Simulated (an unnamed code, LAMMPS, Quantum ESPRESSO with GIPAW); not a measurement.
# 29Si and 31P NMR of a model of phosphosilicate glass, part 3 of 3

LAMMPS, the unnamed code and Quantum ESPRESSO with GIPAW; PBE.

So far. Step 3 (Electric field gradients): The largest coupling is 7.7 MHz, on O31 (bridging P-O-Si).

## (5) GIPAW: job nmr

Level of this step: DFT, PBE, plane-wave PAW (pslibrary 1.0.0 recipes), scalar-relativistic, GIPAW shieldings (Quantum ESPRESSO with GIPAW).

A weak, long-wave magnetic field induces currents, and the field that they make at each nucleus is its shielding.

nmr.in

```
&inputgipaw
  job = 'nmr'
  prefix = 'x'
  tmp_dir = './tmp/'
  restart_mode = 'from_scratch'
  verbosity = 'low'
  q_gipaw = 0.01
  spline_ps = .true.
  conv_threshold = 1.0d-12
  use_nmr_macroscopic_shape = .false.
  pawproj(1) = .true.
  pawproj(2) = .true.
  pawproj(3) = .true.
  pawproj(4) = .true.
/
```

Run with:

```sh
mpirun -np 4 gipaw.x -in nmr.in > nmr.out
```

The program printed:

```text
[banner, memory and clock lines left out]
[a note of our patched build left out]

     Parallelizing q-star over 1 images

     IMPORTANT: XC functional enforced from input :
     Exchange-correlation= PBE
                           (   1   4   3   4   0   0   0)
     Any further DFT definition will be discarded
     Please, verify this is what you really want

     Check: negative core charge=   -0.000004
[...]
projs nearly linearly dependent: l=0  n1,n2= 1, 2  s=  0.99170024
[...]
alpha_pv=     77.5619 eV

     spline_ps is .false., expect some extrapolation errors

     q-space interpolation up to    60.00 Rydberg

     GIPAW job: nmr
     NMR macroscopic correction: no
[...]
Computing the magnetic susceptibility     isolve=0    ethr=  0.1000E-11
     Starting from scratch
     k-point #    1 of     1      pool #  1

     End of magnetic susceptibility calculation

     f-sum rule (1st term):
          -281.5691          0.1215          0.0874
             0.1198       -281.5987          0.1560
             0.0883          0.1556       -281.6054

     f-sum rule (2nd term):
            -7.4146          0.0117         -0.0042
             0.0112         -7.4167         -0.0056
            -0.0037         -0.0048         -7.3989

     f-sum rule (should be  -288.9716):
          -288.9837          0.1332          0.0832
             0.1310       -289.0154          0.1504
             0.0846          0.1509       -289.0043

[... susceptibilities left out ...]
     Contributions to the NMR chemical shifts: -------------------------------

     Macroscopic shape contribution in ppm:                    0.00
             0.0000          0.0000          0.0000
             0.0000          0.0000          0.0000
             0.0000          0.0000          0.0000

     Core contribution in ppm:

     Atom  1  P   pos: (  0.195605  0.874082  0.403388)  core sigma:         908.79
     Atom  2  P   pos: (  0.792807  0.760466  0.109903)  core sigma:         908.79
     Atom  3  P   pos: (  0.523653  0.339270  0.959240)  core sigma:         908.79
     Atom  4  P   pos: (  0.076636  0.395195  0.811041)  core sigma:         908.79
     Atom  5  Si  pos: (  0.501574  0.449127  0.414710)  core sigma:         837.79
     Atom  6  Si  pos: (  0.750374  0.855626  0.576621)  core sigma:         837.79
     Atom  7  Si  pos: (  0.833274  0.557892  0.387120)  core sigma:         837.79
     Atom  8  Ca  pos: (  0.041288  0.763857  0.763657)  core sigma:        1265.05
     Atom  9  Ca  pos: (  0.693719  0.553568  0.756451)  core sigma:        1265.05
     Atom 10  Ca  pos: (  0.845128  0.215788  0.209742)  core sigma:        1265.05
     Atom 11  Ca  pos: (  0.210377  0.357595  0.264679)  core sigma:        1265.05
     Atom 12  Ca  pos: (  0.505741  0.077903  0.263815)  core sigma:        1265.05
[...]
Atom 17  Ca  pos: (  0.403024  0.678900  0.089845)  core sigma:        1265.05
     Atom 18  O   pos: (  0.167148  0.540133  0.788920)  core sigma:         271.07
     Atom 19  O   pos: (  0.242880  0.828391  0.240781)  core sigma:         271.07
     Atom 20  O   pos: (  0.120677  0.751951  0.498399)  core sigma:         271.07
     Atom 21  O   pos: (  0.963008  0.428414  0.398098)  core sigma:         271.07
     Atom 22  O   pos: (  0.507908  0.513076  0.939306)  core sigma:         271.07
[...]
Atom 43  O   pos: (  0.153519  0.257237  0.728834)  core sigma:         271.07

     Bare contribution in ppm:

     Atom  1  P   pos: (  0.195605  0.874082  0.403388)  bare sigma:         -41.78
[...]
Atom  2  P   pos: (  0.792807  0.760466  0.109903)  bare sigma:         -40.43
[...]
Atom  3  P   pos: (  0.523653  0.339270  0.959240)  bare sigma:         -41.07
[...]
Atom  4  P   pos: (  0.076636  0.395195  0.811041)  bare sigma:         -41.52
[...]
Atom 19  O   pos: (  0.242880  0.828391  0.240781)  Total sigma:          95.19
[...]
O      19    anisotropy:    -51.57    eta:    0.9412
[...]
Atom 20  O   pos: (  0.120677  0.751951  0.498399)  Total sigma:         102.77
[...]
O      20    anisotropy:     48.22    eta:    0.8573
[...]
Atom 21  O   pos: (  0.963008  0.428414  0.398098)  Total sigma:         118.45
[...]
O      21    anisotropy:    -71.38    eta:    0.5778
[...]
Atom 22  O   pos: (  0.507908  0.513076  0.939306)  Total sigma:          81.61
[...]
O      22    anisotropy:     89.74    eta:    0.6335
[...]
Atom 23  O   pos: (  0.806601  0.672039  0.532508)  Total sigma:         167.91
[...]
O      23    anisotropy:     38.99    eta:    0.7745
[...]
Atom 24  O   pos: (  0.729787  0.059515  0.382695)  Total sigma:          81.14
[...]
O      24    anisotropy:   -104.87    eta:    0.7694
[...]
Atom 25  O   pos: (  0.091853  0.116559  0.337260)  Total sigma:          92.10
[...]
O      25    anisotropy:     64.57    eta:    0.4012
[...]
Atom 26  O   pos: (  0.680911  0.457773  0.352800)  Total sigma:         172.04
[...]
O      26    anisotropy:     56.47    eta:    0.3485
[...]
Atom 27  O   pos: (  0.628736  0.798730  0.151462)  Total sigma:         111.79
[...]
O      27    anisotropy:     79.91    eta:    0.6845
[...]
Atom 28  O   pos: (  0.286881  0.850836  0.846087)  Total sigma:        -143.94
[...]
O      28    anisotropy:    133.88    eta:    0.6664
[...]
Atom 29  O   pos: (  0.385850  0.540421  0.303996)  Total sigma:          73.42
[...]
O      29    anisotropy:    106.91    eta:    0.9830
[...]
Atom 30  O   pos: (  0.555922  0.271220  0.804915)  Total sigma:         107.30
[...]
O      30    anisotropy:    109.13    eta:    0.0841
[...]
Atom 31  O   pos: (  0.869967  0.666774  0.242322)  Total sigma:         152.06
[...]
O      31    anisotropy:    109.96    eta:    0.1176
[...]
Atom 32  O   pos: (  0.510134  0.511581  0.584598)  Total sigma:          70.20
[...]
O      32    anisotropy:     94.80    eta:    0.8634
[...]
Atom 33  O   pos: (  0.350168  0.220712  0.075431)  Total sigma:         101.06
[...]
O      33    anisotropy:     64.46    eta:    0.7639
[...]
Atom 34  O   pos: (  0.345015  0.907622  0.488693)  Total sigma:          67.15
[...]
O      34    anisotropy:     21.52    eta:    0.8100
[...]
Atom 35  O   pos: (  0.897836  0.899013  0.093099)  Total sigma:         123.80
[...]
O      35    anisotropy:     70.06    eta:    0.2891
[...]
Atom 36  O   pos: (  0.829989  0.707005  0.931071)  Total sigma:         106.77
[...]
O      36    anisotropy:     59.02    eta:    0.6553
[...]
Atom 37  O   pos: (  0.917102  0.418354  0.767859)  Total sigma:          90.85
[...]
O      37    anisotropy:     66.46    eta:    0.4368
[...]
Atom 38  O   pos: (  0.624646  0.253514  0.108290)  Total sigma:          77.62
[...]
O      38    anisotropy:    102.72    eta:    0.4467
[...]
Atom 39  O   pos: (  0.877963  0.925685  0.686508)  Total sigma:          48.68
[...]
O      39    anisotropy:    145.59    eta:    0.7454
[...]
Atom 40  O   pos: (  0.035374  0.304006  0.022483)  Total sigma:          99.81
[...]
O      40    anisotropy:     80.92    eta:    0.2632
[...]
Atom 41  O   pos: (  0.434474  0.277661  0.414441)  Total sigma:          87.87
[...]
O      41    anisotropy:    -98.85    eta:    0.4385
[...]
Atom 42  O   pos: (  0.591927  0.826298  0.664042)  Total sigma:         105.94
[...]
O      42    anisotropy:     59.24    eta:    0.8427
[...]
Atom 43  O   pos: (  0.153519  0.257237  0.728834)  Total sigma:          97.14
[...]
O      43    anisotropy:    -48.70    eta:    0.6637
[...]
```

This build of gipaw.x prints that it isn't audited and that its numbers are no references by themselves.

The f-sum rule, a check on cutoff and mesh, is missed by at most 0.044 electrons on its diagonal, or 0.001 an atom. Its off-diagonal terms don't vanish on a single k-point.

## (6) NMR parameters atom by atom

To read the numbers as a spectroscopist would, each atom is sorted by its first and second neighbours.

Shifts follow from reference lines fitted to measured solids with this functional and these files. 29Si: δ = (307.6 − σ) / 1.246, zero at TMS, fitted to 11 measured sites in Al2Si2O5(OH)4, Al2SiO5, BaSiO3, Li2Si2O5, LiAlSi2O6, Mg3Si4O10(OH)2, Na2Si2O5, SiO2 and SrLi2SiO4 and others, with a scatter of 1.4 ppm (standard error over the points kept); 31P: δ = (280.8 − σ) / 1.327, zero at 85 % H3PO4, fitted to 6 measured sites in AlPO4, BPO4, CaHPO4·2H2O, GaPO4, Li3PO4 and NH4H2PO4, with a scatter of 0.93 ppm (standard error over the points kept). Those crystals were relaxed in atoms and cell by the unnamed code on the PAW set used for this model (soft_1). The σ that goes into the lines is σ_iso plus the shape term of a spherical sample, 7.6 ppm here. No line is used for 43Ca: fewer than four measured compounds were at hand. The silicon line rests on four-coordinate oxides alone.

The shieldings hold no macroscopic shape term. Neighbours count within bond cut-offs, each next neighbour once, also across a shared edge; Qn counts bridges to any network cation, and angles are those at anions between two network cations; modifiers count anions within a fixed reach (Li 2.6, Na and Ca 3.0, Sr 3.2, Ba 3.4, K 3.45 Å to O), and bonds to H stay out of an anion's mean; (×n) marks like atoms. Qn is a tetrahedron with n bridging anions; a number in brackets is a coordination number. C_Q is for 17O and 43Ca.

```tsv
atom	surroundings	further	mean bond (Å)	bridge angle (°)	σ_iso (ppm)	span (ppm)	δ_iso (ppm)	C_Q (MHz)	η_Q
P1	Q0	-	1.561	-	272.3	86.8	0.7	-	-
P2	Q1	next 1 Si	1.560	143	287.0	93.1	-10.4	-	-
P3	Q0	-	1.555	-	283.6	62.4	-7.9	-	-
P4	Q0	-	1.564	-	273.2	74.6	0.0	-	-
Si5	Q1	next 1 Si	1.647	138	404.9	58.4	-84.2	-	-
Si6	Q1	next 1 Si	1.662	142	405.9	97.7	-85.0	-	-
Si7	Q3	next 1 P, 2 Si	1.649	141	420.6	80.0	-96.8	-	-
Ca8	Ca[6]	-	2.446	-	1017	156	-	6.25	0.77
Ca9	Ca[7]	-	2.481	-	1074	94	-	3.72	1.00
Ca10	Ca[7]	-	2.536	-	1092	112	-	-3.20	0.64
Ca11	Ca[6]	-	2.473	-	1078	134	-	-4.14	0.93
Ca12	Ca[7]	-	2.437	-	1051	67	-	2.87	0.48
Ca13	Ca[5]	-	2.347	-	1031	198	-	-5.87	0.90
Ca14	Ca[6]	-	2.441	-	1072	77	-	3.92	0.96
Ca15	Ca[6]	-	2.364	-	1025	89	-	2.80	0.97
Ca16	Ca[6]	-	2.397	-	1032	216	-	4.99	0.64
Ca17	Ca[5]	-	2.345	-	1051	85	-	-3.64	0.49
O18	non-bridging P-O	near 2 Ca	1.535	-	109.8	-	-	-5.65	0.10
O19	non-bridging P-O	near 3 Ca	1.562	-	95.2	-	-	-5.82	0.28
O20	non-bridging P-O	near 2 Ca	1.531	-	102.8	-	-	-5.59	0.15
O21	non-bridging Si-O	near 3 Ca	1.635	-	118.5	-	-	-3.64	0.13
O22	non-bridging P-O	near 2 Ca	1.564	-	81.6	-	-	-5.84	0.30
O23	bridging Si-O-Si	near 1 Ca	1.709	142	167.9	-	-	-6.20	0.53
O24	non-bridging Si-O	near 2 Ca	1.639	-	81.1	-	-	-3.45	0.16
O25	non-bridging P-O	near 3 Ca	1.589	-	92.1	-	-	-5.66	0.10
O26	bridging Si-O-Si	near 1 Ca	1.672	138	172.0	-	-	-5.45	0.26
O27	non-bridging P-O	near 2 Ca	1.545	-	111.8	-	-	-6.18	0.07
O28	free O	near 5 Ca	2.406	-	-143.9	-	-	1.06	0.60
O29	non-bridging Si-O	near 2 Ca	1.642	-	73.4	-	-	-3.12	0.15
O30	non-bridging P-O	near 2 Ca	1.529	-	107.3	-	-	-5.19	0.49
O31	bridging P-O-Si	-	1.623	143	152.1	-	-	-7.74	0.29
O32	non-bridging Si-O	near 2 Ca	1.614	-	70.2	-	-	-3.17	0.28
O33	non-bridging P-O	near 3 Ca	1.579	-	101.1	-	-	-5.50	0.17
O34	non-bridging P-O	near 3 Ca	1.561	-	67.2	-	-	-5.07	0.15
O35	non-bridging P-O	near 3 Ca	1.556	-	123.8	-	-	-5.94	0.43
O36	non-bridging P-O	near 2 Ca	1.539	-	106.8	-	-	-5.87	0.27
O37	non-bridging P-O	near 2 Ca	1.560	-	90.9	-	-	-5.74	0.16
O38	non-bridging P-O	near 2 Ca	1.549	-	77.6	-	-	-5.58	0.27
O39	non-bridging Si-O	near 2 Ca	1.624	-	48.7	-	-	-3.52	0.42
O40	non-bridging P-O	near 3 Ca	1.577	-	99.8	-	-	-6.02	0.07
O41	non-bridging Si-O	near 3 Ca	1.640	-	87.9	-	-	-2.25	0.38
O42	non-bridging Si-O	near 3 Ca	1.633	-	105.9	-	-	-3.30	0.70
O43	non-bridging P-O	near 3 Ca	1.586	-	97.1	-	-	-5.35	0.14
```

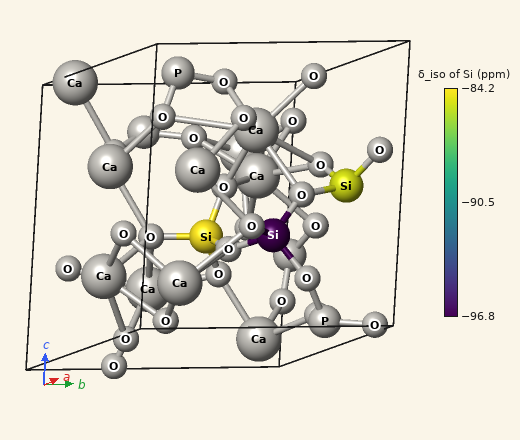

The Si atoms coloured by δ_iso.

Gathered by surroundings (P_Q = |C_Q| (1 + η²/3)^½):

```tsv
nucleus	surroundings	atoms	scale	mean (ppm)	range (ppm)	mean P_Q (MHz)
29Si	Q1	2	δ_iso	-84.6	-85.0 to -84.2	-
29Si	Q3	1	δ_iso	-96.8	-	-
31P	Q0	3	δ_iso	-2.4	-7.9 to 0.7	-
31P	Q1	1	δ_iso	-10.4	-	-
17O	free O	1	σ_iso	-143.9	-	1.12
17O	non-bridging Si-O	7	σ_iso	83.7	48.7 to 118.5	3.28
17O	non-bridging P-O	15	σ_iso	97.6	67.2 to 123.8	5.72
17O	bridging P-O-Si	1	σ_iso	152.1	-	7.85
17O	bridging Si-O-Si	2	σ_iso	170.0	167.9 to 172.0	6.00
43Ca	Ca[5]	2	σ_iso	1041	1031 to 1051	5.20
43Ca	Ca[6]	5	σ_iso	1045	1017 to 1078	4.91
43Ca	Ca[7]	3	σ_iso	1072	1051 to 1092	3.56
```

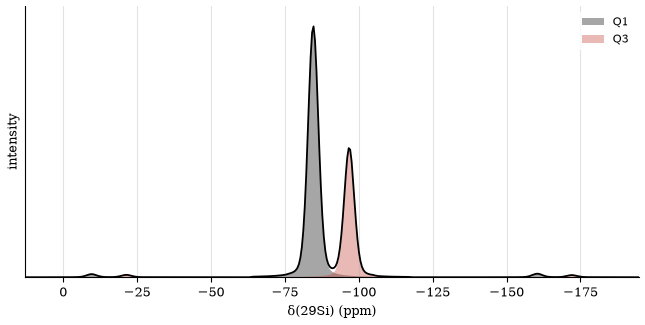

Simulated spectrum: 29Si MAS at 15 kHz, 23.5 T (198.9 MHz), lines broadened by 4 ppm; rigid lattice, with dipolar and J couplings left out. Well-separated maxima, weaker and overlapping ones left out (ppm: height): -84.7: 1.00, -96.6: 0.51. Spinning sidebands lie 75 ppm apart.

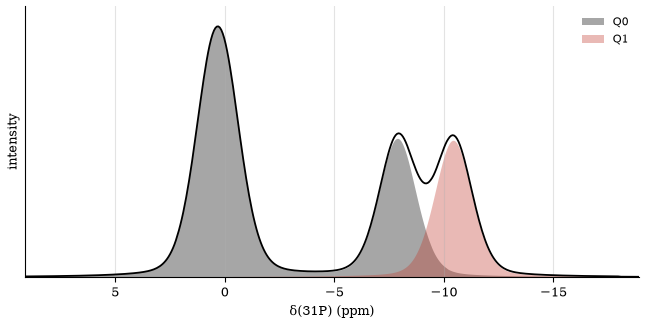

Simulated spectrum: 31P MAS at 25 kHz, 9.4 T (162.2 MHz), lines broadened by 2 ppm; rigid lattice, with dipolar and J couplings left out. Well-separated maxima, weaker and overlapping ones left out (ppm: height): 0.3: 1.00, -7.9: 0.57, -10.4: 0.57.

## (7) Beside measured glasses

The compositions differ from the model's, so these are comparisons of like units and no test of the model as a whole.

```tsv
nucleus	unit	quantity	model, mean	atoms	measured	in	source
29Si	Q1	δ_iso	-84.6 ppm	2	-75 ppm	CaO–SiO2−(P2O5) glasses	“Local structures of mesoporous bioactive glasses and their surface alterations in vitro: inferences from solid-state nuclear magnetic resonance” (2012; pmc:3270387), quoting earlier work
29Si	Q3	δ_iso	-96.8 ppm	1	-90 ppm	CaO–SiO2−(P2O5) glasses	“Local structures of mesoporous bioactive glasses and their surface alterations in vitro: inferences from solid-state nuclear magnetic resonance” (2012; pmc:3270387), quoting earlier work
31P	Q0	δ_iso	-2.4 ppm	3	9 ppm	46.1SiO2-26.9CaO-24.4Na2O-2.6P2O5 (BG45S5)	“Comprehensive in vitro and in vivo studies of novel melt-derived Nb-substituted 45S5 bioglass reveal its enhanced bioactive properties for bone healing” (2018; pmc:6109119)
```

## (8) Results

```yaml
non_bridging_anions_per_network_cation: 3.14
29si_in_q1: 2 atoms, mean δ_iso -84.6 ppm
29si_in_q3: 1 atom, mean δ_iso -96.8 ppm
31p_in_q0: 3 atoms, mean δ_iso -2.4 ppm
31p_in_q1: 1 atom, mean δ_iso -10.4 ppm
17o_free_o: 1 atom, mean σ_iso -143.9 ppm, mean P_Q 1.12 MHz
17o_non_bridging_si_o: 7 atoms, mean σ_iso 83.7 ppm, mean P_Q 3.28 MHz
17o_non_bridging_p_o: 15 atoms, mean σ_iso 97.6 ppm, mean P_Q 5.72 MHz
17o_bridging_p_o_si: 1 atom, mean σ_iso 152.1 ppm, mean P_Q 7.85 MHz
17o_bridging_si_o_si: 2 atoms, mean σ_iso 170.0 ppm, mean P_Q 6.00 MHz
43ca_ca_with_5_neighbours: 2 atoms, mean σ_iso 1041 ppm, mean P_Q 5.20 MHz
43ca_ca_with_6_neighbours: 5 atoms, mean σ_iso 1045 ppm, mean P_Q 4.91 MHz
43ca_ca_with_7_neighbours: 3 atoms, mean σ_iso 1072 ppm, mean P_Q 3.56 MHz
```

**Reading.** The 43 atoms fall into 12 classes of surroundings; 29Si covers δ_iso -96.8 to -84.2 ppm over Q1 and Q3. The mean 29Si shift falls with the number of bridging anions, by 6 ppm per bridge from Q1 to Q3, the order on which Qn assignments rest, though with so few atoms angles weigh in as well. The mean 31P shift falls with the number of bridging anions, by 8 ppm per bridge from Q0 to Q1, the order on which Qn assignments rest, though with so few atoms angles weigh in as well. Non-bridging oxygens have smaller couplings than bridging ones (mean P_Q 4.9 against 6.6 MHz), as their bonds to the modifiers are more ionic. The 43Ca shift (read from the shieldings) falls as the mean bond lengthens (correlation -0.71 over 10 atoms). The cell shrank by 0.5 % in volume. Of the shifts compared, 31P in Q0 lies farthest from the measured value, by 11.4 ppm, and 29Si in Q3 nearest, by 6.8 ppm. A cell this small, quenched at 50 K/ps, samples local units but gives no reliable shares of them. Strain and the lack of motion tend to raise the couplings of tetrahedral and modifier sites above measured ones. With so few bridging anions this composition lies at or beyond the edge of glass formation, so the cell is a disordered model more than a glass that can be cast. In tests on four oxide crystals this set-up gave field gradients 4 to 9 % above those of a second PAW code at oxygen, and 6 % below at Al in corundum. Semilocal functionals place the empty d states of Ca too low, which deshields neighbouring O and F too much. The response used a single k-point, (¼, ¼, ¼). In tests on three oxide cells of about 25 atoms that left errors of 1 to 3.5 ppm on Si and Al, under 1 ppm on B, Li and H and 5 to 12 ppm on O (r.m.s., against a shifted 2×2×2 mesh); other nuclei were not tested. Spans missed by up to 10 ppm on Si and Al and by tens of ppm on O, so none are given for anions.

[Banner, clock, file and message-heading lines were taken out of the pw.x and gipaw.x logs.]

[Logs are printed without paths, hosts, clocks, repeated set-up lines and the standing remarks that a program may print on its own settings, such as how far it seeks lower states.]

[Hosts, paths, dates, database ids (printed as entryN), source tags and the programs' standing remarks are cut or masked in the printed files.]

[Where a shifted k mesh is named, it is that of the shielding runs; field gradients and relaxations by the unnamed code can have run on the unshifted mesh.]

[This study's Quantum ESPRESSO runs used a patched development version (8.0dev).]
